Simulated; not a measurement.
# Geometry relaxation of ScH

The run: geometry relaxation of ScH (2 atoms in the cell). Method and program: DFT PBE, scalar-relativistic, plane waves, PAW, no spin polarisation.

The structure derives from a Materials Project entry. It belongs to a series of runs on one base structure; here: 2 of 3 H taken out, relaxed. Figures and captions count atoms from 1; the log counts them from 0 in places.

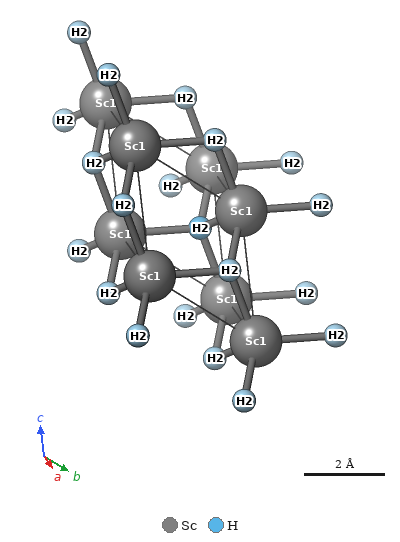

Fig. 1: The starting structure (ball-and-stick view of the cell of the calculation, seen slightly off an axis; neighbours outside the cell are drawn fainter; atoms are numbered from 1 in the order of the input). An atom can appear more than once, as a periodic image. Near neighbours in the periodic cell (some may lie outside the picture): Sc has 4 H at 2.06 Å; H has 4 Sc at 2.06 Å.

Results in brief:

```csv
quantity,value
outcome,converged
space group (tolerance 0.01 Å),F-43m (216)
electrons treated,12
free energy,−2152.5372 eV
Fermi energy,8.942 eV
gap on the k-point mesh,none (metallic)
pressure,−0.04 GPa
final volume,26.77 Å³
largest force (length of the vector) at the end,under 0.001 eV/Å
final cell,"a = 3.359 Å, b = 3.359 Å, c = 3.359 Å, α = 120.08°, β = 120.08°, γ = 89.87°"
hardware,"2 threads of Intel Xeon @ 2.60GHz (Ice Lake), 24 GiB of memory available, shared host"
wall time,5.8 s (CPU time 11 s)
peak memory,0.47 GiB
```

Input file:
```yaml
crystal:
  lattice:
    - [-1.6776251291, 1.6776251291, 2.3779754455]
    - [1.6776251291, -1.6776251291, 2.3779754455]
    - [1.6776251291, 1.6776251291, -2.3779754455]
  atoms:
    - { symbol: Sc, position: [0.0, 0.0, 0.0] }
    - { symbol: H, position: [0.25, 0.75, 0.5] }
basis:
  ecutwfc: 420
kpoints:
  mp_grid: { grid: [14, 14, 14] }
hamiltonian:
  xc: pbe
scf:
  occupations: { method: gaussian, width: 0.1 }
output:
  forces: true
  stress: true
  eigenvalues: true
  write_density: true
  write_potential: true
  elf: true
  volumetric_format: npy
relax:
  adjacent_minimum: "off"
  f_tol: 0.025
  max_steps: 70
  cell: { stress_tol: 0.12 }
```

Command:
```bash
dft run input.yaml --threads 2 --pin off --max-ram 5120MiB --backend cpu --events-out ev --progress --plain --runs-dir out
```

Log:
```
Engine: dft, x86_64-unknown-linux-gnu
Pseudopotentials: kind: paw
Pseudopotential: Sc, paw, valence charge 11, recommended cutoff 420 eV (normal), Sc.paw
Pseudopotential: H, paw, valence charge 1, recommended cutoff 420 eV (normal), H.paw
Functional definition: PBE
  parameter kappa = 0.804
  parameter beta = 0.06672455060314922
  exchange = pbe_x(kappa = kappa, mu = beta*pi^2/3)
  correlation = pbe_c(beta = beta)
Crystal: 2 atoms, lattice volume = 26.771 Å³
Basis set: ecut = 420 eV, 531 PW (Γ), exchange–correlation on 48×48×48 points (8 copies of the dense FFT grid, shifted against one another)
Bands: 10, of which v1, the nominal top of the filled ones, is band 6 counted from 1 (5 counted from 0)
Symmetry: 8 space group operations
Space group: I-4m2 (ITA 119), of the structure as read, at distance tolerance 3.0e-5 Å
k-points: 244 of 2744 (time reversal used)
Non-local potential: Sc, projectors of the file, l = 0: 3, l = 1: 2, l = 2: 3, l = 3: 1
Non-local potential: H, projectors of the file, l = 0: 2, l = 1: 1
PAW form: soft (Blöchl's): semilocal exchange-correlation on the pseudo side does not see the compensation charge
PAW one-centre angular grid: Sc, 590 points (default); XC on 64 Gauss nodes
PAW one-centre angular grid: H, 110 points (default); XC on 64 Gauss nodes
Initial density: superposition of atomic densities (neutral atoms: chi_scale 0, normalization atom), corrected by the library's trained network
Initial wavefunctions: pseudopotential atomic-orbital guess
Functional: x = pbe(κ = 0.804, μ = 0.2195149727645171), c = pbe(β = 0.06672455060314922)
SCF iter   1: F=—  HF=-2152.541741 eV  |F-HF|=—  |Δ(HF+E_count)|=         —  Δρ=6.22e-3  dr2=1.56e-2  ethr=1.77e-3  ⟨swp⟩=4.1  Hψ=12385  notcnv=0
preconditioner: auto → none  [metal: Δε(μ)=0.043 eV  Ē_g=5.554 eV  σ=0.100 eV  W_gap=0.23  n_scr=8 (ndim 8)  ℏωp=14.4 eV  f_vac=0.000  D(μ)=1.21/eV (n_scr^D=14)  sad-step TF]
SCF iter   2: F=—  HF=-2152.538509 eV  |F-HF|=—  |Δ(HF+E_count)|=   3.23e-3  Δρ=3.87e-3  dr2=6.14e-3  ethr=1.30e-4  ⟨swp⟩=1.0  Hψ=4392  notcnv=0
SCF iter   3: F=—  HF=-2152.537253 eV  |F-HF|=—  |Δ(HF+E_count)|=   1.26e-3  Δρ=9.31e-4  dr2=2.65e-4  ethr=5.12e-5  ⟨swp⟩=2.0  Hψ=2693  notcnv=0
SCF iter   4: F=—  HF=-2152.537157 eV  |F-HF|=—  |Δ(HF+E_count)|=   9.63e-5  Δρ=2.04e-4  dr2=8.28e-6  ethr=2.21e-6  ⟨swp⟩=2.3  Hψ=3879  notcnv=0
SCF iter   5: F=—  HF=-2152.537150 eV  |F-HF|=—  |Δ(HF+E_count)|=   6.92e-6  Δρ=5.19e-5  dr2=4.40e-7  ethr=6.90e-8  ⟨swp⟩=2.9  Hψ=4000  notcnv=0
SCF iter   6: F=-2152.537150 eV  HF=-2152.537150 eV  |F-HF|=1.23e-11  |Δ(HF+E_count)|=   1.42e-7  Δρ=4.34e-6  dr2=2.60e-9  ethr=8.33e-10  ⟨swp⟩=8.0  Hψ=15132  notcnv=0
SCF 1 converged in 6 iterations: F = -2152.537150 eV  dr2 = 2.60e-9
  greatest PAW one-centre occupation: 0.998 electrons in one spin orbital (limit 2), on the Sc atom at site 0 (counted from 0), in its partial waves of l = 0
relax step   1: F+E_penalty+E_count = -2152.53715036 eV  Δ(F+E_penalty+E_count) = +0.000e0 eV  max|allowed force component| = 1.344e-17 eV/Å  Δτ_max = 0.0000 Å  P = -0.036 GPa  Ω = 26.771 Å³  (6 SCF iters, dr2 threshold 1.00e-7 eV, accepted)
Initial density: handed on by an earlier stage of this run
Initial wavefunctions: pseudopotential atomic-orbital guess (no wavefunctions were taken with the density)
iter 1 solved again at ethr=2.08e-8 eV; its pass at ethr=3.10e-3 eV (dr2=2.50e-6 eV) is discarded
SCF iter   1: F=—  HF=-2152.537158 eV  |F-HF|=—  |Δ(HF+E_count)|=         —  Δρ=4.32e-6  dr2=2.59e-9  ethr=2.08e-8  ⟨swp⟩=3.0  Hψ=18815  notcnv=0
preconditioner: auto → none  [metal: Δε(μ)=0.003 eV  Ē_g=5.470 eV  σ=0.100 eV  W_gap=0.01  n_scr=8 (ndim 8)  ℏωp=14.4 eV  f_vac=0.000  D(μ)=1.24/eV (n_scr^D=14)]
SCF iter   2: F=—  HF=-2152.537150 eV  |F-HF|=—  |Δ(HF+E_count)|=   7.98e-6  Δρ=1.94e-6  dr2=4.99e-10  ethr=2.16e-11  ⟨swp⟩=2.0  Hψ=3972  notcnv=0
SCF iter   3: F=-2152.537150 eV  HF=-2152.537150 eV  |F-HF|=1.36e-12  |Δ(HF+E_count)|=  1.89e-10  Δρ=7.71e-7  dr2=8.88e-11  ethr=1.00e-12  ⟨swp⟩=5.2  Hψ=9196  notcnv=0
SCF 2 converged in 3 iterations: F = -2152.537150 eV  dr2 = 8.88e-11
relax step   2: F+E_penalty+E_count = -2152.53715036 eV  Δ(F+E_penalty+E_count) = -3.183e-10 eV  max|allowed force component| = 1.344e-17 eV/Å  Δτ_max = 0.0000 Å  P = -0.036 GPa  Ω = 26.771 Å³  stress off target by 1.01e-1 GPa  SCF on the basis re-selected at this cell (its energy is not comparable with the rows above)  (3 SCF iters)
basis re-selected at this cell: Δ(F+E_penalty+E_count) = -3.183e-10 eV, ΔP = -0.000 GPa vs the last step (what re-selecting the basis moved, of the pressure what is left beyond the Pulay correction that the steps carried, after the strain that the cell walked since its last selection, with what the two solves' SCF thresholds leave and, on support functions, any second-order correction that the steps lacked; it is no measure of the basis error at this ecutwfc). This SCF's stress stands 1.01e-1 GPa from its target on what of the cell is left free (relax.cell.stress_tol is 1.20e-1 GPa) and its largest allowed force component is 1.34e-17 eV/Å (relax.f_tol is 2.50e-2 eV/Å): within both
SCF converged after 3 iterations
Free energy (F): -2152.537150 eV
Harris-Foulkes:  -2152.537150 eV  (|F-HF|=1.36e-12)
Internal energy: -2152.530961 eV  (E = F + TS)
E sigma→0 (E₀):  -2152.534056 eV
Entropy (-TS):   -0.006189 eV (-3.095 meV/atom)
Fermi energy:    8.942226 eV
--- Per-component energies (eV) ---
  E_band       = -173.418490
  E_kinetic    = 275.338197
  E_local      = -859.256381  (includes V_loc(G=0)·N_el)
  E_nonlocal   = 83.381938
  E_hartree    = 292.496756
  E_xc         = -113.958586
  E_vxc        = -141.645422  (∫ρ·V_xc dr)
  E_paw        = -955.704952  (= ΣΔE_a)
  E_vpaw       = -116.228995  (= ΣTr[D̂ρ^β])
  E_aug_tail   = -0.001141  (compensation charges beyond the density's cutoff)
  E_ewald      = -874.826791
  E_smearing   = -0.006189  (= −TS)
  E_closure    = -0.000000  (closes the sum)
  Σ components = -2152.537150   (vs F -2152.537150, Δ=0.00e0)
--- Forces (eV/Å), atoms counted from 1 ---
  atom   1  Sc    -0.00000000     0.00000000     0.00000000
  atom   2  H     -0.00000000     0.00000000     0.00000000
  max |Σ_I F_I| component: 2.86e-17 eV/Å
--- Stress (GPa, compression-positive) ---
       -0.003243       0.000000      -0.000000
        0.000000      -0.003243       0.000000
       -0.000000       0.000000      -0.100700
  P = ⅓ Tr σ = -0.0357 GPa (-0.357 kbar)
--- Band table (eV; the first three rows and the last of 244) ---
  k-point 0: bands = ["-40.6548", "-19.1146", "-19.1140", "-19.1140", "1.3356", "10.1152", "10.1276", "10.1276", "11.6178", "11.6342"]
  k-point 1: bands = ["-40.6519", "-19.1308", "-19.1202", "-19.1197", "1.4677", "9.7945", "10.1853", "10.1968", "11.4985", "11.6603"]
  k-point 2: bands = ["-40.6437", "-19.1771", "-19.1358", "-19.1355", "1.8467", "9.1032", "10.3957", "10.4048", "11.1192", "11.7686"]
  k-point 243: bands = ["-40.5961", "-19.4303", "-19.2258", "-19.2258", "4.2346", "7.3184", "9.2913", "12.4589", "12.5564", "12.5564"]
--- Relaxed structure (1 steps of the walk, 1 accepted, 1 SCFs on fresh bases) ---
  F+E_penalty+E_count = -2152.53715036 eV   max|allowed force component| = 1.344e-17 eV/Å   (the final SCF, on the basis selected at the relaxed cell)
  cell:  # Å, volume = 26.7705 Å³
    - [-1.6776251291, 1.6776251291, 2.3779754455]
    - [1.6776251291, -1.6776251291, 2.3779754455]
    - [1.6776251291, 1.6776251291, -2.3779754455]
  atoms:
    - { symbol: Sc, position: [0.0, 0.0, 0.0] }
    - { symbol: H, position: [0.25, 0.75, 0.5] }
```

Trajectory as extended XYZ (Å, eV, eV/Å), 2 frames, from step=1 to step=2:
```
2
Lattice="-1.6776 1.6776 2.3780 1.6776 -1.6776 2.3780 1.6776 1.6776 -2.3780" Properties=species:S:1:pos:R:3:forces:R:3 step=1 energy=-2152.53715 pressure_GPa=-0.04
Sc    0.0000    0.0000    0.0000    0.0000   0.0000   0.0000
H     1.6776    0.0000    1.1890    0.0000   0.0000   0.0000
2
Lattice="-1.6776 1.6776 2.3780 1.6776 -1.6776 2.3780 1.6776 1.6776 -2.3780" Properties=species:S:1:pos:R:3:forces:R:3 step=2 energy=-2152.53715 pressure_GPa=-0.04
Sc    0.0000    0.0000    0.0000    0.0000   0.0000   0.0000
H     1.6776    0.0000    1.1890    0.0000   0.0000   0.0000
```

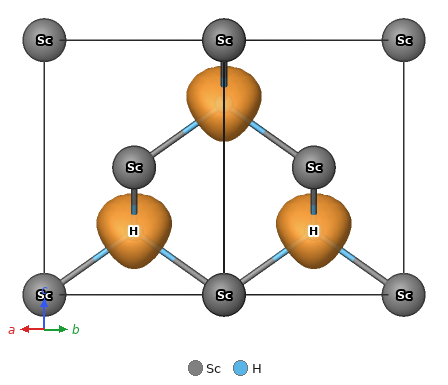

Fig. 2: Isosurface of the ELF at 0.8 (orange), seen along [110]. Only the valence region is drawn (cores and ρ < 0.01 e/Å³ removed). Sticks mark near contacts. The outline is the cell set on symmetry axes. Along the contacts the grid gives the following. Sc–H (2.06 Å): the ELF climbs to about 1 towards the hydrogen, as it does in any bond to H. Core electrons are frozen (PAW), so the fields are smoothed inside the atomic spheres.

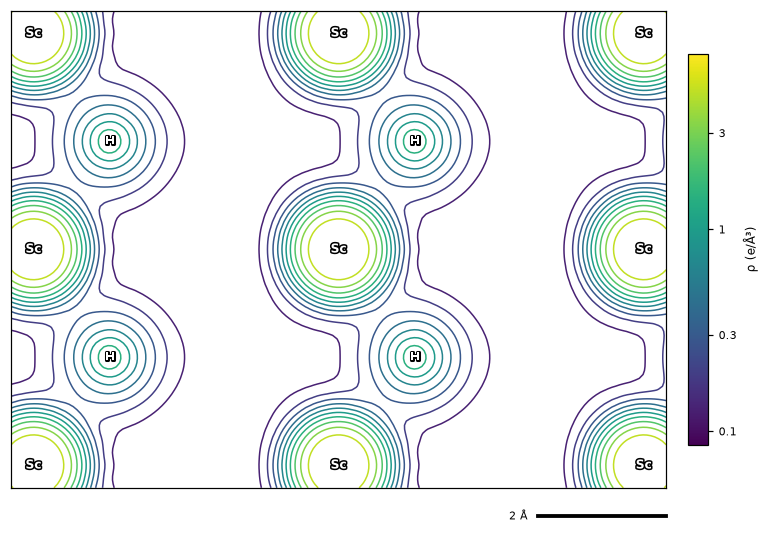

Fig. 3: Valence pseudo-density on the (101) plane of the conventional cell. Atoms in the plane: Sc and H. Sc–H (2.06 Å): ρ is about 0.35 e/Å³ halfway, with its minimum of 0.27 e/Å³ about 1.2 Å from Sc. Away from the nuclei the density in this plane falls to 0.09 e/Å³ at its lowest.

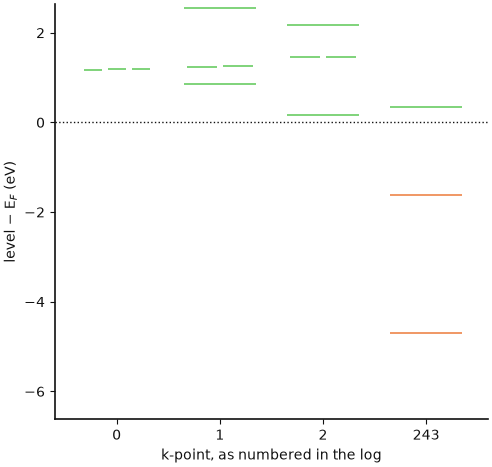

Fig. 4: Kohn–Sham levels near the Fermi level (dotted) at the few k-points that the log prints; levels within 0.02 eV of each other stand side by side. The system is metallic on the full mesh.
